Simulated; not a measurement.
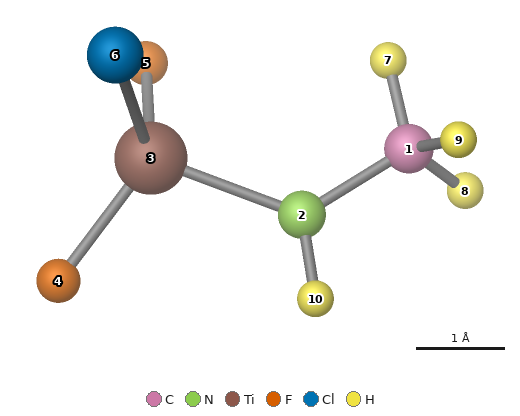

Figure 1. The starting structure (ball-and-stick view, seen on its broad side; atoms are numbered from 1 in the order of the input). Sticks mark near contacts. Bond lengths as drawn: Cl–Ti 2.21 Å, C–H 1.09 Å, C–N 1.45 Å, F–Ti 1.75 to 1.76 Å, H–N 1.01 Å and N–Ti 1.84 Å.

# Molecular dynamics of CH$_{4}$ClF$_{2}$NTi (part 1 of 2)

- system: CH$_{4}$ClF$_{2}$NTi
- method: RKS r2SCAN-d4/6-31G*

The geometry comes from this level: PBE0-D4/def2-TZVP. Figures and captions count atoms from 1; the log counts them from 0 in places.

### The input
```yaml
crystal:
  periodic: [false, false, false]
  atoms:
    - {symbol: C, position_ang: [-1.019023, -0.874461, 0.592294]}
    - {symbol: N, position_ang: [-0.100826, -0.474881, -0.451277]}
    - {symbol: Ti, position_ang: [1.119793, 0.897683, -0.374991]}
    - {symbol: F, position_ang: [2.226209, 0.658642, -1.711308]}
    - {symbol: F, position_ang: [1.843918, 0.852769, 1.224692]}
    - {symbol: Cl, position_ang: [0.020603, 2.803204, -0.596211]}
    - {symbol: H, position_ang: [-0.806573, -0.320373, 1.508796]}
    - {symbol: H, position_ang: [-0.921867, -1.940708, 0.819237]}
    - {symbol: H, position_ang: [-2.056761, -0.668231, 0.310699]}
    - {symbol: H, position_ang: [-0.222473, -0.984844, -1.318832]}
basis:
  gaussian: {orbitals: "6-31G*"}
hamiltonian: {xc: {name: r2SCAN}, dispersion: d4}
md: {timestep: 1 fs, n_steps: 30, ensemble: nvt_nose_hoover, temperature: 1000, initial_velocities: maxwell_boltzmann, seed: 650}
```

Machine: 2 CPU threads, shared host.

Command:
```bash
dft run in.yaml --threads 2 --pin off --events-out ev --progress --plain --max-ram 32768MiB --backend cpu
```

### Log
```
Functional definition: r2SCAN
  name "r2SCAN"
  cite "Furness, Kaplan, Ning, Perdew & Sun, J. Phys. Chem. Lett. 11, 8208 (2020) doi:10.1021/acs.jpclett.0c02405"
  cite "Furness, Kaplan, Ning, Perdew & Sun, J. Phys. Chem. Lett. 11, 9248 (2020) doi:10.1021/acs.jpclett.0c03077"
  parent r2scan
  parameter k0 = 0.174
  parameter k1 = 0.065
  parameter a1 = 4.9479
  exchange = r2scan_x(k0 = k0, k1 = k1, a1 = a1)
  correlation = r2scan_c
1412 factors; their error is unknown
mean field evaluation 1: about -43650.7641 eV, gradient 8.1e1 eV
mean field evaluation 2: about -43300.1526 eV, gradient 4.6e2 eV
mean field evaluation 4: about -43660.9269 eV, gradient 3.7e1 eV
mean field evaluation 8: about -43663.5641 eV, gradient 7.2e-1 eV
mean field evaluation 16: about -43663.4999 eV, gradient 1.0e-3 eV
mean field -43663.49994865 eV, -1604.6040269297 hartree, gradient 3.0e-5 eV, S^2 0.000000; 0 other end points of the search recorded, 0 dependent functions left out
the calculation of the forces begins
reference -43663.49997776 eV, -1604.6040279992 hartree; 37, 37 occupied and 86, 86 virtual orbitals, 1412 factors
md step     0: t =     0.00 fs  T =  1000.0 K  F+E_penalty+E_count = -43663.55994709 eV  E_kin = 1.034080 eV  conserved = -43662.52586709 eV  (33 SCF iters)
these checks for a lower state are left out or cut short: starts, cluster_reference, orbital_swaps, neighbouring_geometries, increment
1412 factors; their error is unknown
mean field -43663.38572746 eV, -1604.5998293782 hartree, gradient 1.8e-5 eV, S^2 0.000000; 0 other end points of the search recorded, 0 dependent functions left out
the calculation of the forces begins
reference -43663.38575656 eV, -1604.5998304477 hartree; 37, 37 occupied and 86, 86 virtual orbitals, 1412 factors
md step     1: t =     1.00 fs  T =   898.9 K  F+E_penalty+E_count = -43663.44563747 eV  E_kin = 0.929584 eV  conserved = -43662.51605615 eV  (35 SCF iters, 3 dispersion substeps)
[... from here on the SCF iterations and repeated set-up lines of each step are left out, up to the last step ...]
md step     2: t =     2.00 fs  T =   682.3 K  F+E_penalty+E_count = -43663.20942765 eV  E_kin = 0.705603 eV  conserved = -43662.50384696 eV  (35 SCF iters, 3 dispersion substeps)
md step     3: t =     3.00 fs  T =   513.6 K  F+E_penalty+E_count = -43663.03084534 eV  E_kin = 0.531135 eV  conserved = -43662.49978505 eV  (35 SCF iters, 3 dispersion substeps)
md step     4: t =     4.00 fs  T =   458.4 K  F+E_penalty+E_count = -43662.97648726 eV  E_kin = 0.474022 eV  conserved = -43662.50263123 eV  (36 SCF iters, 3 dispersion substeps)
md step     5: t =     5.00 fs  T =   482.0 K  F+E_penalty+E_count = -43663.00544417 eV  E_kin = 0.498472 eV  conserved = -43662.50727901 eV  (35 SCF iters, 3 dispersion substeps)
md step     6: t =     6.00 fs  T =   512.6 K  F+E_penalty+E_count = -43663.04216545 eV  E_kin = 0.530092 eV  conserved = -43662.51258266 eV  (36 SCF iters, 3 dispersion substeps)
md step     7: t =     7.00 fs  T =   473.5 K  F+E_penalty+E_count = -43663.00644368 eV  E_kin = 0.489604 eV  conserved = -43662.51759871 eV  (35 SCF iters, 3 dispersion substeps)
md step     8: t =     8.00 fs  T =   328.9 K  F+E_penalty+E_count = -43662.85001760 eV  E_kin = 0.340096 eV  conserved = -43662.51092796 eV  (36 SCF iters, 3 dispersion substeps)
md step     9: t =     9.00 fs  T =   220.0 K  F+E_penalty+E_count = -43662.71687804 eV  E_kin = 0.227516 eV  conserved = -43662.49057438 eV  (36 SCF iters, 3 dispersion substeps)
md step    10: t =    10.00 fs  T =   352.6 K  F+E_penalty+E_count = -43662.86924079 eV  E_kin = 0.364577 eV  conserved = -43662.50614067 eV  (36 SCF iters, 3 dispersion substeps)
md step    11: t =    11.00 fs  T =   558.9 K  F+E_penalty+E_count = -43663.10265752 eV  E_kin = 0.577936 eV  conserved = -43662.52667884 eV  (36 SCF iters, 3 dispersion substeps)
md step    12: t =    12.00 fs  T =   576.3 K  F+E_penalty+E_count = -43663.11197998 eV  E_kin = 0.595916 eV  conserved = -43662.51867132 eV  (35 SCF iters, 3 dispersion substeps)
md step    13: t =    13.00 fs  T =   455.9 K  F+E_penalty+E_count = -43662.97324004 eV  E_kin = 0.471446 eV  conserved = -43662.50503842 eV  (35 SCF iters, 3 dispersion substeps)
md step    14: t =    14.00 fs  T =   368.6 K  F+E_penalty+E_count = -43662.87821220 eV  E_kin = 0.381169 eV  conserved = -43662.50084336 eV  (36 SCF iters, 3 dispersion substeps)
md step    15: t =    15.00 fs  T =   383.3 K  F+E_penalty+E_count = -43662.89583083 eV  E_kin = 0.396403 eV  conserved = -43662.50378518 eV  (36 SCF iters, 3 dispersion substeps)
md step    16: t =    16.00 fs  T =   471.1 K  F+E_penalty+E_count = -43662.98833388 eV  E_kin = 0.487109 eV  conserved = -43662.50627063 eV  (36 SCF iters, 3 dispersion substeps)
md step    17: t =    17.00 fs  T =   586.9 K  F+E_penalty+E_count = -43663.11125751 eV  E_kin = 0.606851 eV  conserved = -43662.51036364 eV  (35 SCF iters, 3 dispersion substeps)
md step    18: t =    18.00 fs  T =   660.1 K  F+E_penalty+E_count = -43663.19540461 eV  E_kin = 0.682619 eV  conserved = -43662.51987194 eV  (37 SCF iters, 3 dispersion substeps)
md step    19: t =    19.00 fs  T =   585.2 K  F+E_penalty+E_count = -43663.11828177 eV  E_kin = 0.605183 eV  conserved = -43662.52135884 eV  (36 SCF iters, 3 dispersion substeps)
md step    20: t =    20.00 fs  T =   412.1 K  F+E_penalty+E_count = -43662.91345898 eV  E_kin = 0.426111 eV  conserved = -43662.49659317 eV  (35 SCF iters, 3 dispersion substeps)
md step    21: t =    21.00 fs  T =   420.7 K  F+E_penalty+E_count = -43662.92315441 eV  E_kin = 0.435088 eV  conserved = -43662.49818600 eV  (35 SCF iters, 3 dispersion substeps)
md step    22: t =    22.00 fs  T =   591.3 K  F+E_penalty+E_count = -43663.12455744 eV  E_kin = 0.611494 eV  conserved = -43662.52430799 eV  (35 SCF iters, 3 dispersion substeps)
md step    23: t =    23.00 fs  T =   630.2 K  F+E_penalty+E_count = -43663.15818924 eV  E_kin = 0.651690 eV  conserved = -43662.51915635 eV  (35 SCF iters, 3 dispersion substeps)
md step    24: t =    24.00 fs  T =   530.4 K  F+E_penalty+E_count = -43663.04045690 eV  E_kin = 0.548443 eV  conserved = -43662.50606013 eV  (36 SCF iters, 3 dispersion substeps)
md step    25: t =    25.00 fs  T =   441.6 K  F+E_penalty+E_count = -43662.94444243 eV  E_kin = 0.456621 eV  conserved = -43662.50308181 eV  (36 SCF iters, 3 dispersion substeps)
md step    26: t =    26.00 fs  T =   423.0 K  F+E_penalty+E_count = -43662.92479687 eV  E_kin = 0.437431 eV  conserved = -43662.50375756 eV  (36 SCF iters, 3 dispersion substeps)
md step    27: t =    27.00 fs  T =   467.9 K  F+E_penalty+E_count = -43662.97126383 eV  E_kin = 0.483884 eV  conserved = -43662.50499342 eV  (35 SCF iters, 3 dispersion substeps)
md step    28: t =    28.00 fs  T =   550.6 K  F+E_penalty+E_count = -43663.05856076 eV  E_kin = 0.569347 eV  conserved = -43662.50828441 eV  (36 SCF iters, 3 dispersion substeps)
md step    29: t =    29.00 fs  T =   618.9 K  F+E_penalty+E_count = -43663.13313432 eV  E_kin = 0.640005 eV  conserved = -43662.51392998 eV  (35 SCF iters, 3 dispersion substeps)
these checks for a lower state are left out or cut short: starts, cluster_reference, orbital_swaps, neighbouring_geometries, increment
1412 factors; their error is unknown
mean field evaluation 256: about -43663.0550 eV, gradient 1.9e-5 eV
mean field -43663.05504896 eV, -1604.5876771675 hartree, gradient 1.9e-5 eV, S^2 0.000000; 0 other end points of the search recorded, 0 dependent functions left out
the calculation of the forces begins
reference -43663.05507803 eV, -1604.5876782360 hartree; 37, 37 occupied and 86, 86 virtual orbitals, 1412 factors
1412 factors; their error is unknown
mean field -43663.05504896 eV, -1604.5876771675 hartree, gradient 3.1e-5 eV, S^2 0.000000; 1 other end points of the search recorded, 0 dependent functions left out
the calculation of the forces begins
reference -43663.05507803 eV, -1604.5876782360 hartree; 37, 37 occupied and 86, 86 virtual orbitals, 1412 factors
md step    30: t =    30.00 fs  T =   599.8 K  F+E_penalty+E_count = -43663.11528818 eV  E_kin = 0.620236 eV  conserved = -43662.51771008 eV  (34 SCF iters, 3 dispersion substeps)
```

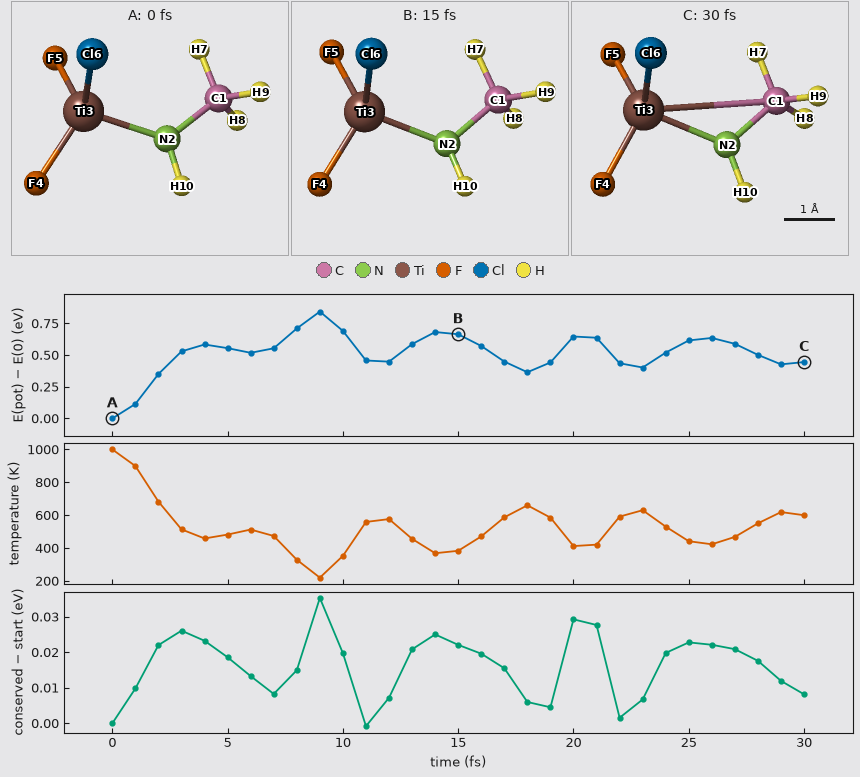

Figure 2. Frames of the molecular dynamics (ball-and-stick, seen at a tilt) above the curves, on which the letters mark them. The trajectory kept here has 31 frames over 30 fs. The temperature starts at 1000 K, ranges from 220 to 1000 K and averages 523 K over the second half. The potential energy ends 0.445 eV above its first value. The conserved quantity stays within 0.036 eV. After an unweighted best fit of the last frame on the first, the root-mean-square displacement is 0.11 Å.

```
Total energy: -43663.11531726 eV, -1604.5898919866 hartree
Atom 0 at    -0.983038    -0.858335     0.514427 Å, force    -0.609634    -2.512595    -0.039415 eV/Å
Atom 1 at    -0.071752    -0.536861    -0.559298 Å, force     0.030483    -0.603397    -0.100631 eV/Å
Atom 2 at     1.138009     0.863194    -0.316160 Å, force    -1.728147     0.055041    -3.765833 eV/Å
Atom 3 at     2.109126     0.613822    -1.742915 Å, force     0.363265     0.117124     0.232799 eV/Å
Atom 4 at     1.820339     0.998858     1.200520 Å, force     1.355826    -0.156354     2.832084 eV/Å
Atom 5 at     0.050938     2.817314    -0.567809 Å, force     0.017035    -0.224759     0.001946 eV/Å
Atom 6 at    -0.802596    -0.261542     1.383716 Å, force     0.323218     0.430903     0.793497 eV/Å
Atom 7 at    -1.070240    -1.979736     0.836548 Å, force     0.962566     1.543278    -0.452599 eV/Å
Atom 8 at    -1.999209    -0.690655     0.222092 Å, force    -1.005310     0.664128    -0.389925 eV/Å
Atom 9 at    -0.249125    -1.080247    -1.434810 Å, force     0.290697     0.686630     0.888076 eV/Å
Dipole moment:    -0.220450    -0.763829     0.121586 e Å
```

### Trajectory as extended XYZ (Å, eV, eV/Å), 31 frames, from step=0 to step=30
```
10
Properties=species:S:1:pos:R:3:forces:R:3 step=0 time_fs=0.0 energy=-43663.55995 temperature=1000.0
C    -1.0190   -0.8745    0.5923   -0.1040  -0.0406   0.0984
N    -0.1008   -0.4749   -0.4513    0.1114   0.0754   0.0466
Ti    1.1198    0.8977   -0.3750    0.5416  -0.1150   0.0753
F     2.2262    0.6586   -1.7113   -0.1603   0.0336   0.2312
F     1.8439    0.8528    1.2247   -0.1119  -0.0019  -0.2599
Cl    0.0206    2.8032   -0.5962   -0.1425   0.2456  -0.0321
H    -0.8066   -0.3204    1.5088    0.0635   0.0831   0.0970
H    -0.9219   -1.9407    0.8192    0.0153  -0.1580   0.0280
H    -2.0568   -0.6682    0.3107   -0.1502   0.0280  -0.0429
H    -0.2225   -0.9848   -1.3188   -0.0628  -0.1501  -0.2417
10
Properties=species:S:1:pos:R:3:forces:R:3 step=1 time_fs=1.0 energy=-43663.44564 temperature=898.9
C    -1.0143   -0.8700    0.5825   -1.7877   1.0812   0.5022
N    -0.0978   -0.4829   -0.4498   -0.0538  -0.0498  -0.9198
Ti    1.1169    0.8975   -0.3781    0.7808  -0.1428   0.5614
F     2.2230    0.6564   -1.7136   -0.1757   0.0406   0.2297
F     1.8494    0.8588    1.2379   -0.3198  -0.0038  -0.7224
Cl    0.0225    2.8028   -0.5948   -0.1579   0.2450  -0.0486
H    -0.7863   -0.3152    1.5228   -0.1733  -0.2183  -0.5510
H    -0.9175   -1.9087    0.8028    0.1506  -1.1811   0.2797
H    -2.1386   -0.7009    0.3321    1.6965   0.0268   0.1830
H    -0.2330   -0.9777   -1.3470    0.0402   0.2024   0.4858
10
Properties=species:S:1:pos:R:3:forces:R:3 step=2 time_fs=2.0 energy=-43663.20943 temperature=682.3
C    -1.0110   -0.8647    0.5731   -2.6614   1.5547   1.0165
N    -0.0949   -0.4910   -0.4490   -0.1583  -0.0237  -1.6699
Ti    1.1141    0.8973   -0.3812    0.9895  -0.1632   0.9914
F     2.2196    0.6541   -1.7157   -0.1863   0.0466   0.2249
F     1.8548    0.8647    1.2508   -0.5021  -0.0107  -1.1272
Cl    0.0243    2.8025   -0.5935   -0.1724   0.2442  -0.0642
H    -0.7677   -0.3121    1.5315   -0.3563  -0.3964  -0.9774
H    -0.9118   -1.8879    0.7891    0.2224  -1.8283   0.4537
H    -2.2043   -0.7332    0.3552    2.7016   0.1788   0.1611
H    -0.2432   -0.9685   -1.3706    0.1234   0.3979   0.9910
10
Properties=species:S:1:pos:R:3:forces:R:3 step=3 time_fs=3.0 energy=-43663.03085 temperature=513.6
C    -1.0098   -0.8581    0.5645   -2.9646   1.0835   1.5174
N    -0.0920   -0.4991   -0.4494   -0.1893   0.1802  -2.0641
Ti    1.1115    0.8970   -0.3840    1.1664  -0.1860   1.3654
F     2.2162    0.6519   -1.7177   -0.1926   0.0520   0.2170
F     1.8599    0.8707    1.2631   -0.6602  -0.0222  -1.4741
Cl    0.0262    2.8022   -0.5921   -0.1875   0.2459  -0.0785
H    -0.7524   -0.3127    1.5309   -0.4601  -0.4299  -1.1204
H    -0.9038   -1.8847    0.7797    0.2069  -1.7015   0.4708
H    -2.2441   -0.7639    0.3798    3.1228   0.3776   0.0203
H    -0.2521   -0.9556   -1.3847    0.1584   0.4005   1.1461
10
Properties=species:S:1:pos:R:3:forces:R:3 step=4 time_fs=4.0 energy=-43662.97649 temperature=458.4
C    -1.0111   -0.8506    0.5572   -2.8956  -0.1418   1.8839
N    -0.0893   -0.5071   -0.4512   -0.1557   0.5296  -2.0491
Ti    1.1092    0.8967   -0.3865    1.3125  -0.2180   1.6853
F     2.2126    0.6497   -1.7196   -0.1948   0.0568   0.2060
F     1.8647    0.8767    1.2746   -0.7960  -0.0373  -1.7657
Cl    0.0279    2.8020   -0.5908   -0.2043   0.2513  -0.0914
H    -0.7416   -0.3175    1.5195   -0.4742  -0.3258  -0.9706
H    -0.8940   -1.8977    0.7748    0.1214  -0.9178   0.3571
H    -2.2540   -0.7910    0.4047    3.1572   0.5755  -0.1736
H    -0.2596   -0.9388   -1.3878    0.1296   0.2276   0.9182
10
Properties=species:S:1:pos:R:3:forces:R:3 step=5 time_fs=5.0 energy=-43663.00544 temperature=482.0
C    -1.0146   -0.8433    0.5513   -2.4920  -1.5830   1.9825
N    -0.0867   -0.5147   -0.4543   -0.0779   0.9706  -1.6238
Ti    1.1071    0.8964   -0.3888    1.4297  -0.2612   1.9536
F     2.2090    0.6475   -1.7214   -0.1931   0.0618   0.1929
F     1.8690    0.8826    1.2852   -0.9113  -0.0550  -2.0070
Cl    0.0296    2.8018   -0.5895   -0.2223   0.2602  -0.1030
H    -0.7354   -0.3254    1.4988   -0.3907  -0.0983  -0.5393
H    -0.8829   -1.9195    0.7734    0.0125   0.0323   0.2131
H    -2.2337   -0.8125    0.4279    2.8139   0.7523  -0.4024
H    -0.2658   -0.9198   -1.3821    0.0313  -0.0797   0.3334
10
Properties=species:S:1:pos:R:3:forces:R:3 step=6 time_fs=6.0 energy=-43663.04216 temperature=512.6
C    -1.0202   -0.8372    0.5471   -1.5657  -2.8154   1.7885
N    -0.0842   -0.5216   -0.4586    0.0103   1.4133  -0.9192
Ti    1.1053    0.8960   -0.3906    1.5197  -0.3128   2.1724
F     2.2053    0.6454   -1.7231   -0.1871   0.0678   0.1786
F     1.8729    0.8886    1.2949   -1.0072  -0.0744  -2.2036
Cl    0.0312    2.8018   -0.5882   -0.2404   0.2712  -0.1131
H    -0.7328   -0.3343    1.4730   -0.2155   0.2210   0.1102
H    -0.8717   -1.9410    0.7740   -0.0852   0.7732   0.1107
H    -2.1864   -0.8269    0.4472    1.8878   0.8913  -0.6690
H    -0.2718   -0.9017   -1.3732   -0.1168  -0.4352  -0.4555
10
Properties=species:S:1:pos:R:3:forces:R:3 step=7 time_fs=7.0 energy=-43663.00644 temperature=473.5
C    -1.0270   -0.8334    0.5442    0.2946  -3.6371   1.4704
N    -0.0816   -0.5276   -0.4636    0.0457   1.7128  -0.2882
Ti    1.1038    0.8956   -0.3920    1.5835  -0.3659   2.3440
F     2.2014    0.6432   -1.7248   -0.1765   0.0750   0.1637
F     1.8763    0.8944    1.3034   -1.0842  -0.0947  -2.3607
Cl    0.0328    2.8018   -0.5870   -0.2567   0.2820  -0.1219
H    -0.7324   -0.3410    1.4482   -0.0003   0.5507   0.7959
H    -0.8614   -1.9552    0.7756   -0.1657   1.1906   0.0640
H    -2.1211   -0.8327    0.4602    0.0048   0.9747  -0.9787
H    -0.2788   -0.8876   -1.3687   -0.2451  -0.6880  -1.0885
10
Properties=species:S:1:pos:R:3:forces:R:3 step=8 time_fs=8.0 energy=-43662.85002 temperature=328.9
C    -1.0336   -0.8325    0.5426    3.2146  -3.9563   1.3233
N    -0.0790   -0.5324   -0.4687   -0.0412   1.7374  -0.1452
Ti    1.1026    0.8951   -0.3929    1.6216  -0.4123   2.4712
F     2.1975    0.6412   -1.7263   -0.1606   0.0834   0.1486
F     1.8792    0.9003    1.3107   -1.1427  -0.1155  -2.4821
Cl    0.0343    2.8018   -0.5858   -0.2697   0.2905  -0.1295
H    -0.7319   -0.3425    1.4311    0.1447   0.7563   1.2257
H    -0.8526   -1.9579    0.7779   -0.2368   1.3030   0.0588
H    -2.0556   -0.8292    0.4637   -2.8734   1.0107  -1.3105
H    -0.2882   -0.8802   -1.3746   -0.2566  -0.6971  -1.1603
```

The run behind this (10 atoms in its input) took 2.5 min (wall time) on 2 threads of AMD EPYC 7R13. The machine was shared with other jobs. The program was a development build.
